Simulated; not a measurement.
# The complex V_Mg-V_H in MgH2 (P4_2/mnm) at charge −1, part 2 of 2

How does the lattice of MgH2 (P4_2/mnm) respond to V_Mg-V_H at charge −1, and which states lie at the filling edge? The model is a cell of 72 host atoms with 1 Mg and 1 H taken out.

Plane-wave PAW DFT, PBEsol; relaxation and single points of a defect supercell at fixed charge in a uniform background.

So far: Set-up; Relaxing the atoms, PBEsol.

## (2) Relaxing the atoms, PBEsol (continued)

Level of this step: plane-wave PAW DFT, PBEsol; relaxation of all atoms of a defect supercell at fixed charge in a uniform background.

Relaxation path:

| step | energy less that of the first step (eV) | largest force component (eV/Å) |
| --- | --- | --- |
| 1 | 0.0000 | 0.9572 |
| 2 | -0.4031 | 0.4413 |
| 3 | -0.6150 | 0.1580 |
| 4 | -0.6283 | 0.1702 |
| 5 | -0.6650 | 0.1078 |
| 6 | -0.7016 | 0.1286 |
| 7 | -0.7434 | 0.1135 |
| 8 | -0.7838 | 0.1776 |
| 9 | -0.9117 | 0.6437 |
| 10 | -1.1355 | 0.9946 |
| 11 | -1.3561 | 0.8557 |
| 12 | -1.4136 | 0.3631 |
| 13 | -1.4559 | 0.1923 |
| 14 | -1.4541 | 0.1051 |
| 15 | -1.4737 | 0.0652 |
| 16 | -1.4766 | 0.0219 |
| 17 | -1.4769 | 0.0053 |

Relaxation step 14 was tried and not accepted.

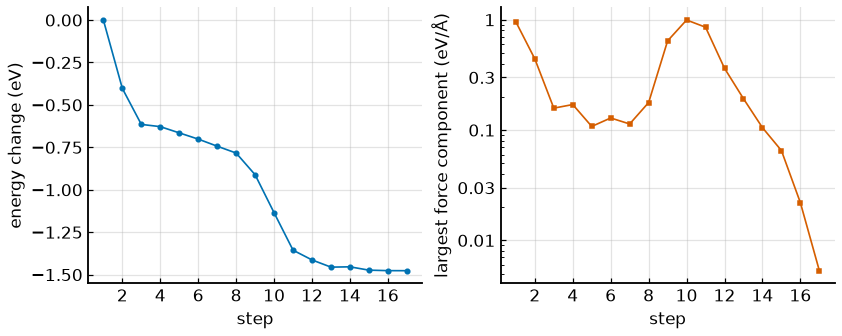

Energy and largest force along the relaxation.

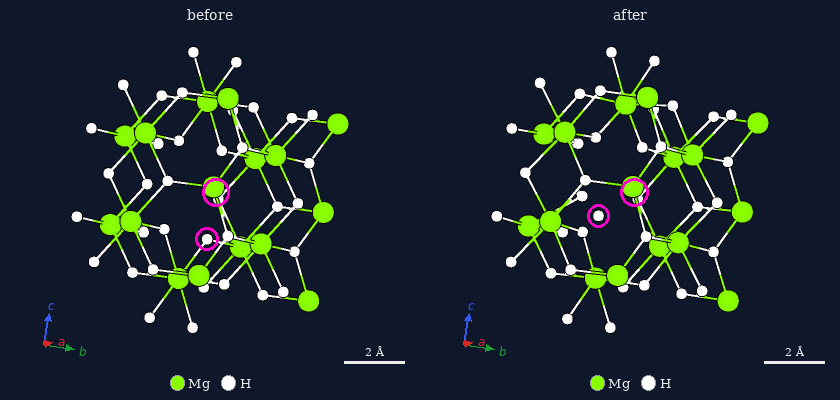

Before and after: the atoms that start within 5 Å of the centre. H28, which moves most, is ringed if it is among them. A ring with no atom in it marks the empty centre.

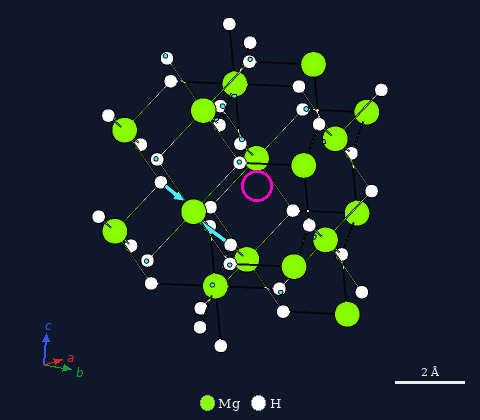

Displacements in the relaxation from the typed sites near the centre, scaled, the mean shift taken out; the longest in the cell stands for 1.22 Å. A ring marks the centre wherever it is empty.

The atoms that moved most (Å, from the sites as typed, ahead of the random displacement, the mean shift of all atoms taken out):

| atom | dx | dy | dz | length |
| --- | --- | --- | --- | --- |
| H28 | -0.383 | -0.978 | 0.618 | 1.219 |
| H15 | 0.033 | 0.621 | -0.322 | 0.701 |
| Mg56 | 0.009 | 0.002 | -0.127 | 0.127 |
| H34 | -0.058 | 0.053 | 0.093 | 0.122 |
| H48 | 0.040 | 0.006 | -0.108 | 0.116 |
| H21 | -0.052 | 0.088 | 0.031 | 0.106 |
| H54 | 0.019 | -0.072 | 0.068 | 0.101 |
| H23 | -0.065 | 0.074 | 0.022 | 0.100 |

The largest force component ends at 0.0053 eV/Å, within the tolerance of 0.02 eV/Å. The energy fell by 1.48 eV, counted from the randomly displaced start.

The atoms nearest to the centre after the run:

| atom | distance (Å) |
| --- | --- |
| H48 | 2.252 |
| H54 | 2.268 |
| H28 | 2.272 |
| H34 | 2.279 |
| H15 | 2.483 |
| Mg67 | 2.581 |
| Mg61 | 2.596 |
| Mg56 | 3.029 |

Among the atoms that came to bonding distance: H15–H28 0.86 Å (from 2.74).

## (3) Single point on the relaxed structure

Defect states can disperse in a cell of this size, so the energy is taken again at a 2×2×2 shifted mesh, on the relaxed structure. This run also reports how far each state near the gap is spread, and the spin density at the nuclei.

The sampling is now a 2×2×2 shifted mesh.

qm1_M2.point/input.yaml

```yaml
crystal:
  checkpoint: "../qm1_M2.relax_smeared.run"
  host: checkpoint
total_charge: -1
basis:
  ecutwfc: 420
  xc_grid: 2
hamiltonian:
  xc: pbesol
kpoints:
  mp_grid: { grid: [2, 2, 2], shift: [0.5, 0.5, 0.5] }
magnetization:
  spin_polarized: true
  initial_magnetization: 2
  spin_locking: { lock_magnetization: hard }
scf:
  occupations: { method: fermi_dirac, width: 0.01 }
  max_iter: 60
output:
  forces: true
  eigenvalues: true
  charged_corrections:
    epsilon: [4.16, 4.16, 4.21]
    static_epsilon: [11.89, 11.89, 8.5]
    defect_position: [0.576114, 0.576114, 0.666667]
  eigenstates: { localisation: true }
  populations: true
  efg: {}
  band_densities: [{ bands: [v1, v1] }, { bands: [c1, c1] }]
  write_density: true
  write_potential: true
  volumetric_format: npy
checkpoint:
  read: "../qm1_M2.relax_smeared.run"
  write: "../qm1_M2.point.run"
  compress: false
  write_wavefunctions: false
  write_every: 100000
```

Launch:

```bash
dft run input.yaml --threads 4 --pin off --max-ram 7536MiB --backend cpu --events-out ev --progress --plain --runs-dir out
```

Numbers of over 12 decimals in the logs are rounded to 6 here.

The program printed:

```text
[...]
crystal.checkpoint: the structure is that of <dir>, a `relax` run, at its step 17: its result, under pbesol at a charge of -1 e; 70 atoms read, 0 with a starting moment; crystal.structure_sha256 for this input is
[...]
Crystal: 70 atoms, lattice volume = 723.489 Å³
Basis set: ecut = 420 eV, 14111 PW (Γ), exchange–correlation on 120×120×128 points (8 copies of the dense FFT grid, shifted against one another)
Bands: 210, of which v1, the nominal top of the filled ones, is band 139 counted from 1 (138 counted from 0)
Symmetry: 1 space group operations
[...]
k-points: 4 of 8 (time reversal used)
[...]
Starting moments: Σ|m| = 2 μB on 70 of 70 sites; this step starts from the density that it was given
[...]
iter 1 solved again at ethr=5.62e-7 eV; its pass at ethr=3.10e-3 eV (dr2=1.56e-3 eV) is discarded
[...]
SCF iter   6: F=-44716.984607 eV  HF=-44716.984607 eV  |F-HF|=1.07e-9  |Δ(HF+E_count)|=   1.53e-8  Δρ=2.50e-7 (↑2.18e-7 ↓2.50e-7)  dr2=1.45e-9  dr2_m=7.50e-11  M=2.000 μB ∫|m|=2.043 μB  ethr=7.91e-12  ⟨swp⟩=6.9  Hψ=6547  notcnv=0
SCF 1 converged in 6 iterations: F = -44716.984607 eV  dr2 = 1.45e-9
[...]
SCF converged after 6 iterations
Stability checked in part: among states of this total moment the steps that led to this state did not find it unstable. No probe was made; neither looks for a lower state of another moment (fixed_total_moment; see scf.lower_state_search)
Magnetization: 2.0000 μB (140.0000 up, 138.0000 down)
Absolute magnetization: 2.0430 μB (∫|ρ↑−ρ↓|, with the PAW one-centre terms)
[...]
Per-site moments (μB) at R_I (Å): [(0.0011521, 0.787304), (0.00170246, 0.793241), (0.00181071, 0.787304), [... 67 left out ...]
Free energy (F): -44716.984607 eV
[...]
Internal energy: -44716.984607 eV  (E = F + TS)
E sigma→0 (E₀):  -44716.984607 eV
Fermi energy:    4.688912 (↑ 4.984420, ↓ 3.293903) eV
[...]
--- Forces (eV/Å), atoms counted from 1 ---
  atom   1  Mg    -0.00872665    -0.00373283     0.00503735
  atom   2  Mg     0.00264694     0.00282182     0.00362858
  [... 12 atoms left out ...]
  atom  15  H     -0.02363178    -0.00539073     0.00390373
  [... 12 atoms left out ...]
  atom  28  H      0.00336927     0.02450300    -0.00879887
  [... 5 atoms left out ...]
  atom  34  H      0.00565578     0.00187300    -0.00257579
  [... 13 atoms left out ...]
  atom  48  H      0.00016334     0.00256051    -0.00595578
  [... 5 atoms left out ...]
  atom  54  H     -0.00316134     0.00264570    -0.00133779
  [... 1 atom left out ...]
  atom  56  Mg     0.00163558     0.00140790     0.00237813
  [... 2 atoms left out ...]
  atom  59  H     -0.00211815    -0.00011308     0.00474323
  [... 1 atom left out ...]
  atom  61  Mg     0.00405579     0.00364896     0.02337200
  atom  62  Mg     0.01840739    -0.00825327    -0.00147737
  [... 4 atoms left out ...]
  atom  67  Mg    -0.00498324    -0.00414698    -0.01410517
  [... 3 atoms left out ...]
  max |Σ_I F_I| component: 1.61e-5 eV/Å
--- PAW observables at the nuclei: V_zz in 10²¹ V/m², potentials from the cell's mean, atoms counted from 1 ---
  [... 28 lines on atoms farther from the defect left out ...]
  atom  15  H  V_zz =    +1.697279   η = 0.1628   by run symmetry: allowed
            electrostatic potential = -36.385170 V   contact ρ = 2.787864 e/Å³   contact ρ_s (e/Å³): all electrons +0.125737, valence +0.125975
  [... 24 lines on atoms farther from the defect left out ...]
  atom  28  H  V_zz =    +1.611204   η = 0.0636   by run symmetry: allowed
[...]
atom  34  H  V_zz =    +0.850121   η = 0.1747   by run symmetry: allowed
[...]
atom  48  H  V_zz =    +0.781939   η = 0.2247   by run symmetry: allowed
[...]
atom  54  H  V_zz =    +0.831216   η = 0.1811   by run symmetry: allowed
[...]
atom  56  Mg V_zz =    +0.806995   η = 0.2736   by run symmetry: allowed
[...]
atom  59  H  V_zz =    -0.559951   η = 0.4535   by run symmetry: allowed
[...]
atom  61  Mg V_zz =    +0.922054   η = 0.4938   by run symmetry: allowed
[...]
atom  62  Mg V_zz =    -1.466144   η = 0.9274   by run symmetry: allowed
[...]
atom  67  Mg V_zz =    +1.002689   η = 0.6571   by run symmetry: allowed
[...]
F Makov-Payne    = n/a  (the rows are of the electrons' constant alone; dft place-levels tells what screens the charge)
[...]
--- Band table (eV; the first three rows and the last of 8) ---
[...]
[... further k-points left out ...]
--- Löwdin populations: 70 sites ---
  site symbol       q [e]    m [muB]
     0     Mg      8.5673     0.0041
     1     Mg      8.5713     0.0066
  [... 12 atoms left out ...]
    14      H      1.1693     0.1497
  [... 12 atoms left out ...]
    27      H      1.1223     0.1737
  [... 5 atoms left out ...]
    33      H      1.6543     0.0009
  [... 13 atoms left out ...]
    47      H      1.6417     0.0075
  [... 5 atoms left out ...]
    53      H      1.6501     0.0007
  [... 1 atom left out ...]
    55     Mg      8.5849     0.0040
  [... 2 atoms left out ...]
    58      H      1.6836     0.0055
  [... 1 atom left out ...]
    60     Mg      8.7241     0.1998
    61     Mg      8.6462     0.0860
  [... 4 atoms left out ...]
    66     Mg      8.7171     0.1944
  [... 3 atoms left out ...]
  spilling = 0.009381 (of n_electrons = 278.000000)
--- Band densities, each state counted as filled ---
  window                                       electrons  max residual (eV)  cut levels
  bands: [v1, v1]                    1.000000 + 1.000000             3.8e-4           0
  bands: [c1, c1]                    1.000000 + 1.000000             3.0e-4           0
```

Wall time 98 s (4 threads of Arm Neoverse V1, shared host); peak memory 3.1 GiB; 6 min of CPU time.

The column dr2 measures how far the density is from self-consistency, as an energy; F and HF (Harris–Foulkes) agree once it is small.

Under PBEsol at a 2×2×2 shifted mesh the largest force component on this structure is 0.03 eV/Å.

States next to the filling edge at the first k-point, on the run's own zero (eigenstates.tsv). The participation number counts the atoms that a state is spread over, of 70; bands count from 0.

| spin | band | energy (eV) | occupation | participation | largest share on | share |
| --- | --- | --- | --- | --- | --- | --- |
| down | 132 | 1.293 | 1.00 | 29.4 | H63 | 0.09 |
| down | 133 | 1.341 | 1.00 | 27.6 | H68 | 0.11 |
| down | 134 | 1.401 | 1.00 | 17.7 | H22 | 0.15 |
| down | 135 | 1.613 | 1.00 | 18.4 | H48 | 0.18 |
| down | 136 | 1.744 | 1.00 | 32.7 | H48 | 0.11 |
| down | 137 | 1.838 | 1.00 | 7.1 | H54 | 0.28 |
| down | 138 | 4.767 | 0.00 | 18.2 | H28 | 0.15 |
| down | 139 | 5.487 | 0.00 | 44.2 | Mg67 | 0.08 |
| down | 140 | 5.534 | 0.00 | 46.2 | Mg61 | 0.07 |
| down | 141 | 6.129 | 0.00 | 48.8 | H6 | 0.04 |
| down | 142 | 6.161 | 0.00 | 54.8 | H16 | 0.03 |
| up | 134 | 1.383 | 1.00 | 17.0 | H22 | 0.15 |
| up | 135 | 1.586 | 1.00 | 18.2 | H48 | 0.18 |
| up | 136 | 1.716 | 1.00 | 34.9 | H48 | 0.10 |
| up | 137 | 1.816 | 1.00 | 7.1 | H54 | 0.27 |
| up | 138 | 3.906 | 1.00 | 15.1 | H28 | 0.18 |
| up | 139 | 4.599 | 1.00 | 14.4 | Mg61 | 0.16 |
| up | 140 | 5.414 | 0.00 | 63.3 | Mg13 | 0.03 |
| up | 141 | 5.788 | 0.00 | 38.9 | H15 | 0.06 |
| up | 142 | 6.082 | 0.00 | 42.4 | H4 | 0.04 |
| up | 143 | 6.221 | 0.00 | 57.7 | Mg8 | 0.03 |
| up | 144 | 6.277 | 0.00 | 59.5 | H66 | 0.03 |

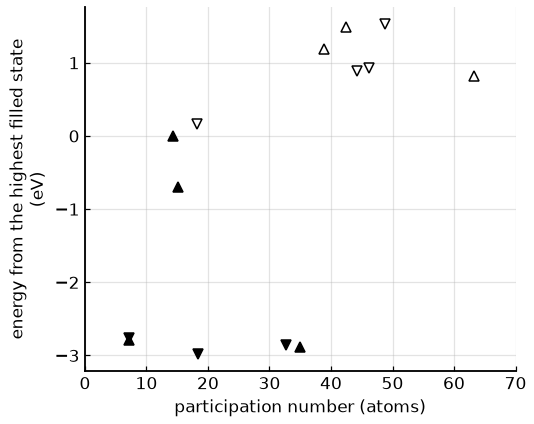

States next to the filling edge at the first k-point: energy against spread. Filled marks are occupied, open marks empty; triangles up and down are the spins.

Under PBEsol at the first k-point of a 2×2×2 shifted mesh, the highest filled state is spin up, spread over 14 of 70 atoms, and the lowest empty one, 0.17 eV above it, is spin down, spread over 18 of 70 atoms.

Löwdin populations of the atoms near the centre, and their excess over far atoms of the same element, which can also hold differences between inequivalent host sites (the log counts sites from 0):

| atom | distance from the centre (Å) | electrons | excess |
| --- | --- | --- | --- |
| H48 | 2.25 | 1.642 | -0.035 |
| H54 | 2.27 | 1.650 | -0.027 |
| H28 | 2.27 | 1.122 | -0.554 |
| H34 | 2.28 | 1.654 | -0.022 |
| H15 | 2.48 | 1.169 | -0.507 |
| Mg67 | 2.58 | 8.717 | 0.139 |
| Mg61 | 2.60 | 8.724 | 0.146 |
| Mg56 | 3.03 | 8.585 | 0.007 |

The atoms' spheres hold 0.31 of the 2 μB, none over 0.03 μB.

Isotropic hyperfine couplings from the contact spin densities (Fermi contact term with core polarisation, no dipolar part), the largest:

| atom | isotope | distance from the centre (Å) | contact spin density (e/Å³) | A (MHz) |
| --- | --- | --- | --- | --- |
| H28 | 1H | 2.27 | 0.139 | 46.2 |
| H15 | 1H | 2.48 | 0.126 | 41.6 |
| Mg61 | 25Mg | 2.60 | 1.57 | -31.9 |
| Mg67 | 25Mg | 2.58 | 1.57 | -31.9 |
| Mg25 | 25Mg | 3.65 | 0.812 | -16.5 |
| H68 | 1H | 3.44 | 0.0444 | 14.7 |
| Mg62 | 25Mg | 3.17 | 0.721 | -14.6 |
| Mg14 | 25Mg | 5.38 | 0.574 | -11.7 |
| Mg7 | 25Mg | 4.43 | 0.465 | -9.4 |
| Mg13 | 25Mg | 4.39 | 0.429 | -8.7 |

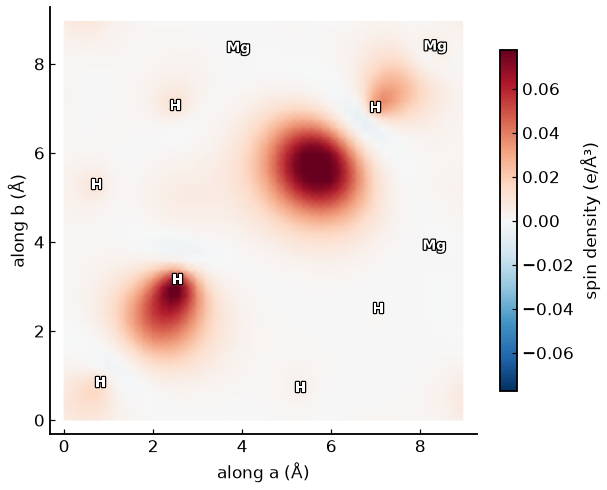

Spin density in the ab plane at fractional z = 0.667, through the centre, with atoms of Mg and H within 0.45 Å of it.

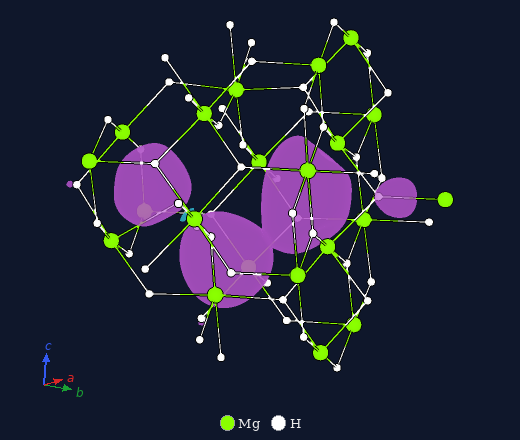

Surfaces of spin density = ±0.017 e/Å³, which hold about 50 % of the integral of its size. The two colours are the two signs. Atoms within 5.5 Å of the centre are drawn.

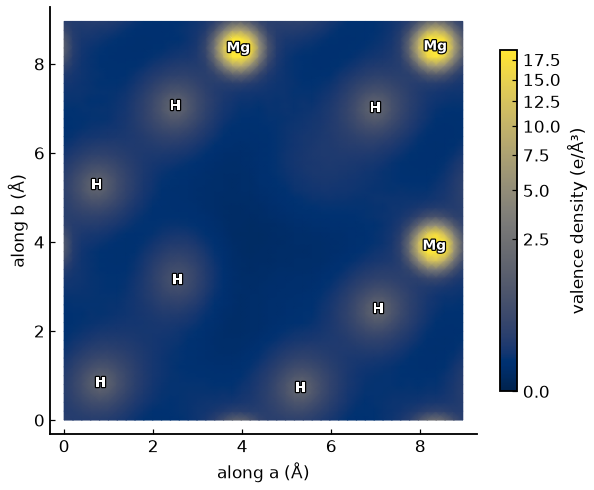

Valence density in the ab plane at fractional z = 0.667, through the centre, with atoms of Mg and H within 0.45 Å of it. It is the smooth field of the valence electrons, not physical close to the nuclei. The colour scale is stretched toward low values.

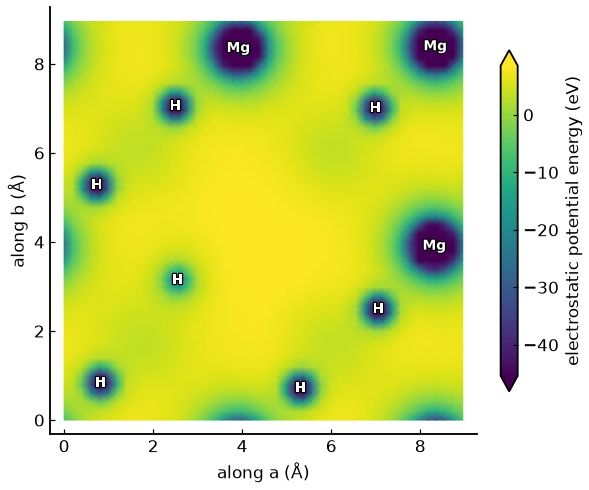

Electrostatic potential energy in the ab plane at fractional z = 0.667, through the centre, with atoms of Mg and H within 0.45 Å of it. With pseudopotentials it is smooth inside the atoms' cores, unlike the true potential.

From the caveats of place-levels on the PBEsol run of this state at a 2×2×2 shifted mesh, each cut to its opening words:

- charge −1 (2 μB): it parts from the run at its places by a charge that spreads by about 2.1 Å along one vector (1.6 Å or more is wide), by its potential at epsilon [4.16, 4.16, [...]
- charge −1 (2 μB): the far atoms show a dipole or second moment of the defect's charge, for which the correction takes or leaves out 0.055 eV: further moments aren't read, and [...]
- charge −1 (2 μB): its displacements don't fall off away from the defect: farther atoms stand 0.03 Å off the host's places

## (4) Summary of results

* charge: −1
* total moment: 2.00 μB, locked in the input
* energy over the lowest state of this charge, uncorrected: 2.08 eV
* energy gained in the first finished relaxation of this state as set up: 1.48 eV, from the randomly displaced start
* largest displacement from the ideal sites: 1.22 Å
* atoms nearest to the centre: H 2.25, H 2.27, H 2.27, H 2.28, H 2.48, Mg 2.58, Mg 2.60 Å
* correction by place-levels, image charge and alignment (PBEsol): 0.50 eV
* highest filled state at the first k-point: spin up, spread over 14 of 70 atoms
* lowest empty state at the first k-point: 0.17 eV above it, spin down, spread over 18 of 70 atoms
* largest contact hyperfine coupling: 46 MHz (1H, H28)

At charge −1 the cell relaxes by 1.48 eV from its start (a figure that depends in part on that start) in its first finished relaxation; after the last one (PBEsol) atoms stand up to 1.22 Å from the ideal sites; at the first k-point the highest filled state is spread over 14 of 70 atoms and the lowest empty one lies 0.17 eV above it. place-levels (PBEsol) holds charge −1 at 0 μB (lowest) and 2 μB (2.07 eV over the lowest), and puts (0/−1) at 1.29 eV (no change of the lowest state) and (−1/−2) at 3.62 eV above the valence top, with a gap of 3.47 eV. Another run of this charge, with another spin or start, lies 2.08 eV lower under PBEsol at a 2×2×2 shifted mesh, so this is not the ground state. The energy fell by 1.477 eV from the randomly displaced start; against the sites as typed, H28 ends farthest off, by 1.22 Å, once the mean shift is taken out. Fixed occupations did not converge here, and a width of 0.01 eV did. Keep in mind: the images are only 9.0 Å apart; PBEsol makes the gap too small and tends to spread out bound carriers.

[Logs are printed without paths, hosts, clocks, repeated set-up lines and the standing remarks that a program may print on its own settings, such as how far it seeks lower states.]

[Hosts, paths, dates, database ids (printed as entryN), source tags and the programs' standing remarks are cut or masked in the printed files.]

[A defect's name tells the site on which it was built; relaxed atoms can leave that site.]

[For some hosts the program warned that the k-mesh of the response run may be too coarse for force constants and the static dielectric constant; such warnings are not shown here.]
